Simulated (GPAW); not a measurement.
## Monolayer P, strain +4 %: surface electronic structure

Wanted: the bands by layer, the work function or ionisation potential, and valence spectra of monolayer P, strain +4 %.

Calculated with GPAW 26.7.0; DFT, PBEsol, PAW datasets of GPAW, plane waves, scalar-relativistic.

### Step 1. Set-up

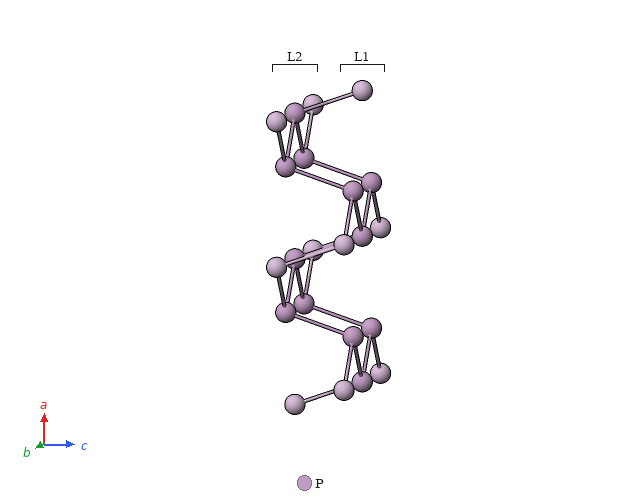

Start, viewed from the side, with the c axis across the page; phosphorus pink. 2×1×1 cells are drawn. Some periodic images of atoms are drawn too.

The cell holds 4 atoms: 4 P. Its edges and angles: a = 4.554 Å, b = 3.449 Å, c = 17.131 Å, α = 90.0°, β = 90.0°, γ = 90.0°. It derives from P. How the cell was made: sheets cut from a layered crystal; 1 sheet; biaxial strain (%): 4. Regions: L1, 2 atoms (2 P); L2, 2 atoms (2 P). Vacuum lies along c.

As a file:

```cif
data_structure
_symmetry_space_group_name_H-M 'P 1'
_symmetry_Int_Tables_number 1
_cell_length_a 4.5545
_cell_length_b 3.4491
_cell_length_c 17.1308
_cell_angle_alpha 90.000
_cell_angle_beta 90.000
_cell_angle_gamma 90.000
_cell_volume 269.10
loop_
_atom_site_label
_atom_site_type_symbol
_atom_site_fract_x
_atom_site_fract_y
_atom_site_fract_z
_atom_site_occupancy
P1 P 0.41932 0.00000 0.56219 1
P2 P 0.08068 0.50000 0.56219 1
P3 P 0.91932 0.50000 0.43781 1
P4 P 0.58068 0.00000 0.43781 1
```

### Step 2. Relaxation

Levels and vacuum steps follow bond lengths, so the atoms are relaxed first.

Input file run.py:

```python
import json
import numpy as np
from ase import Atoms
from ase.parallel import paropen
from gpaw import GPAW, PW, FermiDirac, Mixer, MixerDif, setup_paths
from ase.constraints import FixAtoms
from ase.optimize import BFGS

setup_paths.insert(0, '.')
atoms = Atoms(['P', 'P', 'P', 'P'],
              cell=[[4.554472, 0.0, 0.0], [0.0, 3.449056, 0.0], [0.0, 0.0, 17.130768]],
              scaled_positions=[[0.41932, 0.0, 0.562191], [0.08068, 0.5, 0.562191], [0.91932, 0.5, 0.437809], [0.58068, 0.0, 0.437809]],
              pbc=(True, True, True))
params = dict(mode=PW(420),
              xc='PBEsol',
              kpts={'size': (6, 6, 1), 'gamma': True},
              occupations=FermiDirac(0.02),
              nbands=-8,
              maxiter=200,
              txt='gs.txt',
              mixer=Mixer(0.05, 8, 80))
atoms.calc = calc = GPAW(**params)
opt = BFGS(atoms, trajectory='relax.traj', logfile='relax.log')
done = opt.run(fmax=0.03, steps=45)
atoms.get_potential_energy()
ef = calc.get_fermi_level()
nk, ns = len(calc.get_ibz_k_points()), calc.get_number_of_spins()
out = dict(free=atoms.get_potential_energy(force_consistent=True), ef=ef, nel=calc.get_number_of_electrons(), cell=atoms.cell[:], frac=atoms.get_scaled_positions(wrap=False),
           eig=[[calc.get_eigenvalues(k, s) for k in range(nk)] for s in range(ns)], forces=atoms.get_forces(apply_constraint=False), done=bool(done))
out['v'] = calc.get_electrostatic_potential().mean(axis=(0, 1))
with paropen('out.json', 'w') as f:
    json.dump(out, f, default=lambda a: a.tolist())
```

On the command line:

```bash
$ gpaw-setup -f PBEsol P > setup.log
$ OMP_NUM_THREADS=1 mpirun -n 2 gpaw python run.py > run.log
```

Numbers of over 12 decimals in the logs are rounded to 6 here.

Log:

```text
__  _  _
 | _ |_)|_||  |
 |__||  | ||/\| - 26.7.0

units:  Angstrom and eV
cores:  2
OpenMP: True

Versions:

Paths:
        _gpaw.cpython-312-x86_64-linux-gnu.so

Git-hashes:

OMP_NUM_THREADS: 1

Environment variables:
  GPAW_CPUPY:          False
  GPAW_DEBUG:          False
  GPAW_MPI_BACKEND:    cgpaw
  GPAW_MPI_OPTIONS:    None
  GPAW_NO_C_EXTENSION: False
  GPAW_NO_GPU_MPI:     False
  GPAW_TRACE:          False
  GPAW_USE_GPUS:       False

Input parameters:
  mode=PW(ecut=420.0),
  kpts=MonkhorstPack(size=(6, 6, 1), gamma=True),
  maxiter=200,
  mixer=Pulay(name='pulay', nmaxold=8, beta=0.05, weight=80, sigma=0.015, g_ss=None),
  nbands=-8,
  occupations=Occupations(name='fermi-dirac', width=0.02, fixmagmom=False),
  xc=XC(name='PBEsol')

Diagonalizing LCAO Hamiltonian
Converting LCAO to pw mode
   .----------.
  /|          |
 * |          |
 | |          |
 | |          |
 | |          |
 | |          |
 | |          |
 | |          |
 | |          |
 | P          |
 | |  P       |
 | |          |
 | |        P |
 | |   P      |
 | |          |
 | |          |
 | |          |
 | |          |
 | |          |
 | |          |
 | .----------.
 |/          /
 *----------*

Atoms  # Å, Bohr magnetons
|   | symbol |        x |        y |        z |    initial magnetic moments |
|---|--------|----------|----------|----------|-----------------------------|
| 0 |      P | 1.909781 | 0.000000 | 9.630764 | ( 0.0000,  0.0000,  0.0000) |
| 1 |      P | 0.367455 | 1.724528 | 9.630764 | ( 0.0000,  0.0000,  0.0000) |
| 2 |      P | 4.187017 | 1.724528 | 7.500004 | ( 0.0000,  0.0000,  0.0000) |
| 3 |      P | 2.644691 | 0.000000 | 7.500004 | ( 0.0000,  0.0000,  0.0000) |

Unit cell  # Å
| periodic |        x |        y |         z |   lengths |    angles |
|----------|----------|----------|-----------|-----------|-----------|
|      yes | 4.554472 | 0.000000 |  0.000000 |  4.554472 | 90.000000 |
|      yes | 0.000000 | 3.449056 |  0.000000 |  3.449056 | 90.000000 |
|      yes | 0.000000 | 0.000000 | 17.130768 | 17.130768 | 90.000000 |

Number of symmetries: 4
Symmetry operations  # r_c * U_cc + t_c -> r_c
|   | kind |            matrix            |
|---|------|------------------------------|
| 0 |  E   |  1, 0, 0,  0, 1, 0,  0, 0, 1 |
| 1 |  σ   |  1, 0, 0,  0,-1, 0,  0, 0, 1 |
| 2 |  C2  | -1, 0, 0,  0, 1, 0,  0, 0,-1 |
| 3 |  i   | -1, 0, 0,  0,-1, 0,  0, 0,-1 |

BZ-sampling:
  Number of BZ points: 36
  Number of IBZ points: 16

  Monkhorst-Pack size: [6, 6, 1]
  Monkhorst-Pack shift: [0.083333, 0.083333, 0.0]

K-points  # in reciprocal-cell coordinates
|     |                                coordinates |     weight |
|-----|--------------------------------------------|------------|
|   0 | (  0.00000000,   0.00000000,   0.00000000) | 0.02777778 |
|   1 | (  0.00000000,   0.16666667,   0.00000000) | 0.05555556 |
|   2 | (  0.00000000,   0.33333333,   0.00000000) | 0.05555556 |
|   3 | (  0.00000000,   0.50000000,   0.00000000) | 0.02777778 |
|   4 | (  0.16666667,   0.00000000,   0.00000000) | 0.05555556 |
|   5 | (  0.16666667,   0.16666667,   0.00000000) | 0.11111111 |
|   6 | (  0.16666667,   0.33333333,   0.00000000) | 0.11111111 |
|   7 | (  0.16666667,   0.50000000,   0.00000000) | 0.05555556 |
|   8 | (  0.33333333,   0.00000000,   0.00000000) | 0.05555556 |
|   9 | (  0.33333333,   0.16666667,   0.00000000) | 0.11111111 |
| ... |                                            |            |
|  15 | (  0.50000000,   0.50000000,   0.00000000) | 0.02777778 |

Plane wave coefficients: 5305
Cutoff: 420.0 eV

Spin-components: 1 (collinear spins)
Bands:           18
Projectors:      20
Spin-degeneracy: 2
Datatype:        complex128

  Storage: CPU
  Wave functions: 24_445_440 bytes (12_222_720 per core)
  Projectors: 24_445_440 bytes (12_222_720 per core)

Parallelization:
  kpt:    2
  domain: 1
  band:   1

Density:
  Valence electrons: 20.0
  Components: 1
  Grid points: [24 18 81]
  Charge: 0.0  # |e|

Potential:
  Grid points: [24 18 81]

species:
  P:
    name:    Phosphorus
    Z:       15.0
    valence: 5
    core:    10
    charge:  0.0  # [|e|]
    compensation charges:
      type: gauss
      rc: 0.30  # [Å]
      lmax: 2
    cutoffs:
      filter: 1.69  # [Å]
      core: 1.81  # [Å]
    projectors
    | kind |    occ | energy [eV] | rcut [Å] |
    |------|--------|-------------|----------|
    |   3s |  2.000 |     -13.916 |    0.953 |
    |   3p |  3.000 |      -5.479 |    0.953 |
    |    s |        |      13.296 |    0.953 |
    |    p |        |      21.732 |    0.953 |
    |    d |        |       0.000 |    0.953 |

    Using partial waves for P as LCAO basis

Reference energy: -37147.566971  # eV

eigensolver:
  PPCG
  Converge bands: occupied
  niter=2

density mixing:
  Pulay-Mixer
  Linear mixing parameters: 0.05
  Old densities: 8
  Fourier metric: weight=80, sigma=0.015

occupation numbers:
  Fermi-Dirac:
    width: 0.0200  # eV

poisson solver:
  ecut: 3360.0  # eV

xc functional:
  name: PBEsol with 2 nearest neighbor stencil

Initialization done in: 2.570 s

convergence criteria:
- Maximum [total energy] change in last 3 cyles: 0.0005 eV / valence electron
- Maximum integral of absolute [dens]ity change: 0.0001 electrons / valence electron
- Maximum integral of absolute [eigenst]ate change: 4e-08 eV^2 / valence electron
maximum number of iterations: 200

SCF iterations
|iter     |     time |      energy | eigst |  dens |
|---------|----------|-------------|-------|-------|
|iter:   1|          |  -22.584252 | +0.12 |       |
|iter:   2|          |  -22.624666 | -1.41 | -1.01 |
|iter:   3|          |  -22.509863 | -2.52 | -1.04 |
|iter:   4|          |  -22.496609 | -2.86 | -1.42 |
|iter:   5|          |  -22.493648 | -3.69 | -2.01 |
|iter:   6|          |  -22.493401c| -4.41 | -2.18 |
|iter:   7|          |  -22.493398c| -5.58 | -2.97 |
|iter:   8|          |  -22.493396c| -5.82 | -3.07 |
|iter:   9|          |  -22.493396c| -6.67 | -3.35 |
|iter:  10|          |  -22.493400c| -6.42 | -3.39 |
|iter:  11|          |  -22.493399c| -7.37 | -3.94 |
|iter:  12|          |  -22.493400c| -7.40c| -4.06c|

Converged in 12 steps
SCF loop duration: 17.720 s (1.477 s/step)
Energy contributions relative to reference atoms: (reference = -37147.566971)

Energy contributions:
  Kinetic:          11.965150
  Coulomb:         -14.148164
  Zero:             -0.069791
  External:          0.000000
  Xc:              -20.240595
  Entropy:          -0.000000
  Spinorbit:         0.000000
  ----------------------------
  Free energy:     -22.493400
[...]
|iter:  12|          |  -22.544506c| -7.97c| -4.27c|

Converged in 12 steps
SCF loop duration: 17.923 s (1.494 s/step)
Energy contributions relative to reference atoms: (reference = -37147.566971)

Energy contributions:
  Kinetic:          15.825146
  Coulomb:         -17.021162
  Zero:             -0.077699
  External:          0.000000
  Xc:              -21.270791
  Entropy:          -0.000000
  Spinorbit:         0.000000
  ----------------------------
  Free energy:     -22.544506
  Extrapolated:    -22.544506

dipole moment: (-0.000001, -18.705005, -0.000006)  # |e|*Ang

Fermi level: -1.349
Eigenvalues  # (at kpt = [0.000, 0.000, 0.000])
| band index |      eig [eV] | occ [0-2] |
|------------|---------------|-----------|
[...]
|        ... |               |           |
[...]
Gap: 0.934 eV
Transition (v -> c):
  (s=0, k=0, n=9, [0.00, 0.00, 0.00]) -> (s=0, k=0, n=10, [0.00, 0.00, 0.00])
No difference between direct/indirect transitions

Forces  # eV/Ang
|        x |       y |        z |
|----------|---------|----------|
|  0.06611 | 0.00000 | -0.10169 |  # P    0
| -0.06611 | 0.00000 | -0.10169 |  # P    1
|  0.06611 | 0.00000 |  0.10169 |  # P    2
| -0.06611 | 0.00000 |  0.10169 |  # P    3

Force computation time: 0.170  # s
   .----------.
  /|          |
 * |          |
[...]
| P          |
 | |  P       |
[...]
| |        P |
 | |   P      |
[...]
| .----------.
 |/          /
 *----------*

Atoms  # Å, Bohr magnetons
|   | symbol |        x |         y |        z |    initial magnetic moments |
|---|--------|----------|-----------|----------|-----------------------------|
| 0 |      P | 1.872219 | -0.000000 | 9.615103 | ( 0.0000,  0.0000,  0.0000) |
| 1 |      P | 0.405017 |  1.724528 | 9.615103 | ( 0.0000,  0.0000,  0.0000) |
| 2 |      P | 4.149455 |  1.724528 | 7.515665 | ( 0.0000,  0.0000,  0.0000) |
| 3 |      P | 2.682253 |  0.000000 | 7.515665 | ( 0.0000,  0.0000,  0.0000) |

Unit cell  # Å
| periodic |        x |        y |         z |   lengths |    angles |
|----------|----------|----------|-----------|-----------|-----------|
|      yes | 4.554472 | 0.000000 |  0.000000 |  4.554472 | 90.000000 |
|      yes | 0.000000 | 3.449056 |  0.000000 |  3.449056 | 90.000000 |
|      yes | 0.000000 | 0.000000 | 17.130768 | 17.130768 | 90.000000 |

Initialization done in: 0.377 s

convergence criteria:
- Maximum [total energy] change in last 3 cyles: 0.0005 eV / valence electron
- Maximum integral of absolute [dens]ity change: 0.0001 electrons / valence electron
- Maximum integral of absolute [eigenst]ate change: 4e-08 eV^2 / valence electron
maximum number of iterations: 200

SCF iterations
|iter     |     time |      energy | eigst |  dens |
|---------|----------|-------------|-------|-------|
|iter:   1|          |  -22.545289c| -4.52 |       |
[...]
|iter:   5|          |  -22.545220c| -6.81 | -3.87 |
|iter:   6|          |  -22.545220c| -7.57c| -4.14c|

Converged in 6 steps
SCF loop duration: 8.427 s (1.404 s/step)
Energy contributions relative to reference atoms: (reference = -37147.566971)

Energy contributions:
  Kinetic:          15.837072
  Coulomb:         -17.037375
  Zero:             -0.077654
  External:          0.000000
  Xc:              -21.267262
  Entropy:          -0.000000
  Spinorbit:         0.000000
  ----------------------------
  Free energy:     -22.545220
  Extrapolated:    -22.545220

dipole moment: (0.000848, -18.704593, 0.003189)  # |e|*Ang

Fermi level: -1.349
Eigenvalues  # (at kpt = [0.000, 0.000, 0.000])
| band index |      eig [eV] | occ [0-2] |
|------------|---------------|-----------|
[...]
|        ... |               |           |
[...]
Gap: 0.954 eV
Transition (v -> c):
  (s=0, k=0, n=9, [0.00, 0.00, 0.00]) -> (s=0, k=0, n=10, [0.00, 0.00, 0.00])
No difference between direct/indirect transitions

Forces  # eV/Ang
|        x |       y |        z |
|----------|---------|----------|
|  0.02444 | 0.00000 | -0.08193 |  # P    0
| -0.02444 | 0.00000 | -0.08193 |  # P    1
|  0.02444 | 0.00000 |  0.08193 |  # P    2
| -0.02444 | 0.00000 |  0.08193 |  # P    3

Force computation time: 0.153  # s
   .----------.
  /|          |
 * |          |
[...]
| |          |
 | P          |
 | |  P       |
 | |          |
 | |        P |
 | |   P      |
 | |          |
 | |          |
 | |          |
 | |          |
 | |          |
 | |          |
 | .----------.
 |/          /
 *----------*

Atoms  # Å, Bohr magnetons
|   | symbol |        x |         y |        z |    initial magnetic moments |
|---|--------|----------|-----------|----------|-----------------------------|
| 0 |      P | 1.873275 | -0.000000 | 9.610851 | ( 0.0000,  0.0000,  0.0000) |
| 1 |      P | 0.403961 |  1.724528 | 9.610851 | ( 0.0000,  0.0000,  0.0000) |
| 2 |      P | 4.150511 |  1.724528 | 7.519917 | ( 0.0000,  0.0000,  0.0000) |
| 3 |      P | 2.681197 |  0.000000 | 7.519917 | ( 0.0000,  0.0000,  0.0000) |

Unit cell  # Å
| periodic |        x |        y |         z |   lengths |    angles |
|----------|----------|----------|-----------|-----------|-----------|
|      yes | 4.554472 | 0.000000 |  0.000000 |  4.554472 | 90.000000 |
|      yes | 0.000000 | 3.449056 |  0.000000 |  3.449056 | 90.000000 |
|      yes | 0.000000 | 0.000000 | 17.130768 | 17.130768 | 90.000000 |

Initialization done in: 0.354 s

convergence criteria:
- Maximum [total energy] change in last 3 cyles: 0.0005 eV / valence electron
- Maximum integral of absolute [dens]ity change: 0.0001 electrons / valence electron
- Maximum integral of absolute [eigenst]ate change: 4e-08 eV^2 / valence electron
maximum number of iterations: 200

SCF iterations
|iter     |     time |      energy | eigst |  dens |
|---------|----------|-------------|-------|-------|
|iter:   1|          |  -22.547395c| -3.78 |       |
|iter:   2|          |  -22.547058c| -5.45 | -2.53 |
|iter:   3|          |  -22.546079c| -4.10 | -2.60 |
|iter:   4|          |  -22.546080c| -5.88 | -3.19 |
|iter:   5|          |  -22.546042c| -6.22 | -3.21 |
|iter:   6|          |  -22.546004c| -5.42 | -3.22 |
|iter:   7|          |  -22.546003c| -6.07 | -3.53 |
|iter:   8|          |  -22.546000c| -6.62 | -3.76 |
|iter:   9|          |  -22.546000c| -7.95c| -4.10c|

Converged in 9 steps
SCF loop duration: 14.198 s (1.578 s/step)
Energy contributions relative to reference atoms: (reference = -37147.566971)

Energy contributions:
  Kinetic:          16.225397
  Coulomb:         -17.332310
  Zero:             -0.078581
  External:          0.000000
  Xc:              -21.360507
  Entropy:          -0.000000
  Spinorbit:         0.000000
  ----------------------------
  Free energy:     -22.546000
  Extrapolated:    -22.546000

dipole moment: (-0.000023, -18.704865, -0.000086)  # |e|*Ang

Fermi level: -1.349
Eigenvalues  # (at kpt = [0.000, 0.000, 0.000])
| band index |      eig [eV] | occ [0-2] |
|------------|---------------|-----------|
[...]
|        ... |               |           |
[...]
|         10 |        -0.933 |     0.000 |
|         11 |        -0.793 |     0.000 |
|         12 |         0.026 |     0.000 |
|         13 |         0.945 |     0.000 |
|         14 |         2.697 |     0.000 |
|         15 |         2.724 |     0.000 |
|         16 |         3.866 |     0.000 |
|         17 |         4.426 |     0.000 |

Gap: 0.961 eV
Transition (v -> c):
  (s=0, k=0, n=9, [0.00, 0.00, 0.00]) -> (s=0, k=0, n=10, [0.00, 0.00, 0.00])
No difference between direct/indirect transitions

Forces  # eV/Ang
|        x |       y |        z |
|----------|---------|----------|
| -0.00786 | 0.00000 | -0.00661 |  # P    0
|  0.00787 | 0.00000 | -0.00661 |  # P    1
| -0.00787 | 0.00000 |  0.00661 |  # P    2
|  0.00786 | 0.00000 |  0.00661 |  # P    3

Force computation time: 0.180  # s
```

The job ended after 81 s (2 MPI ranks of Intel Xeon at 2.80GHz (Skylake/Cascade Lake), shared host; 2.6 min of CPU time).

The steps of the relaxation:

```csv
step,energy less that of the first step (eV),largest force (eV/Å)
1,0.0000,0.6225
2,-0.0198,0.4901
3,-0.0511,0.1213
4,-0.0518,0.0855
5,-0.0526,0.0103
```

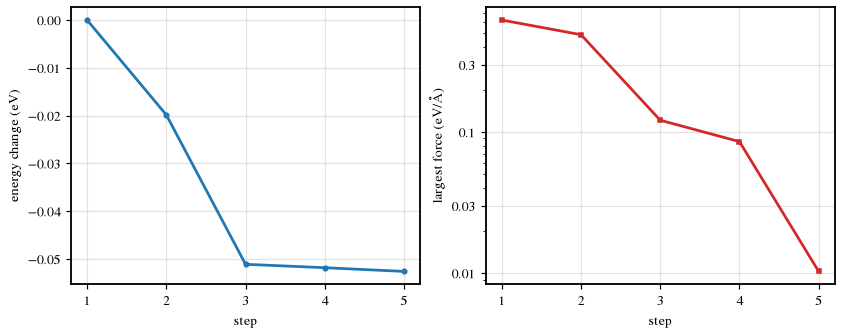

Energy and largest force along the relaxation.

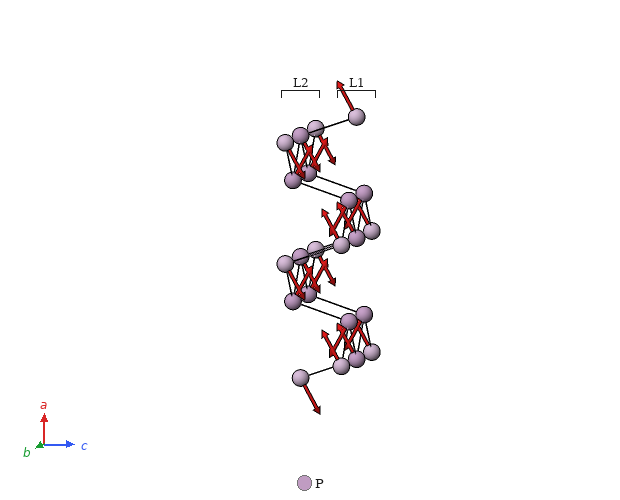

Displacements in the relaxation, exaggerated; the longest in the cell stands for 0.04 Å. 2×1×1 cells are drawn. Some periodic images of atoms are drawn too.

The atoms that moved most (Å):

```csv
atom,dx,dy,dz,length
P1,-0.037,0.000,-0.020,0.042
P4,0.037,0.000,0.020,0.042
P2,0.037,0.000,-0.020,0.042
P3,-0.037,0.000,0.020,0.042
```

The relaxed structure:

```
P
1.0
     4.55447    0.00000    0.00000
     0.00000    3.44906    0.00000
     0.00000    0.00000   17.13077
P
4
Direct
  0.41130 0.00000 0.56103
  0.08870 0.50000 0.56103
  0.91130 0.50000 0.43897
  0.58870 0.00000 0.43897
```

A gap read on the k-mesh alone can miss the band edges.

This step gave:

- free energy: -22.55 eV
- Fermi energy: -1.349 eV
- gap on the k-mesh: 0.9608 eV
- ionisation potential, upper face: 5.051 eV
- upper vacuum level less the lowest empty level (Kohn–Sham affinity): 4.090 eV
- ionisation potential, lower face: 5.051 eV

The relaxation ends 13 meV an atom lower, with a reported largest force of 0.010 eV/Å.

(Part 1 of 2 ends here.)

[Logs are printed without paths, hosts, clocks, repeated set-up lines and the standing remarks that a program may print on its own settings, such as how far it seeks lower states.]

[Hosts, paths, dates, database ids (printed as entryN), source tags and the programs' standing remarks are cut or masked in the printed files.]

[Maps of the electrostatic potential energy from the unnamed code leave out the sawtooth potential of an applied field or a dipole correction, so their vacuum need not be flat; work functions include it.]
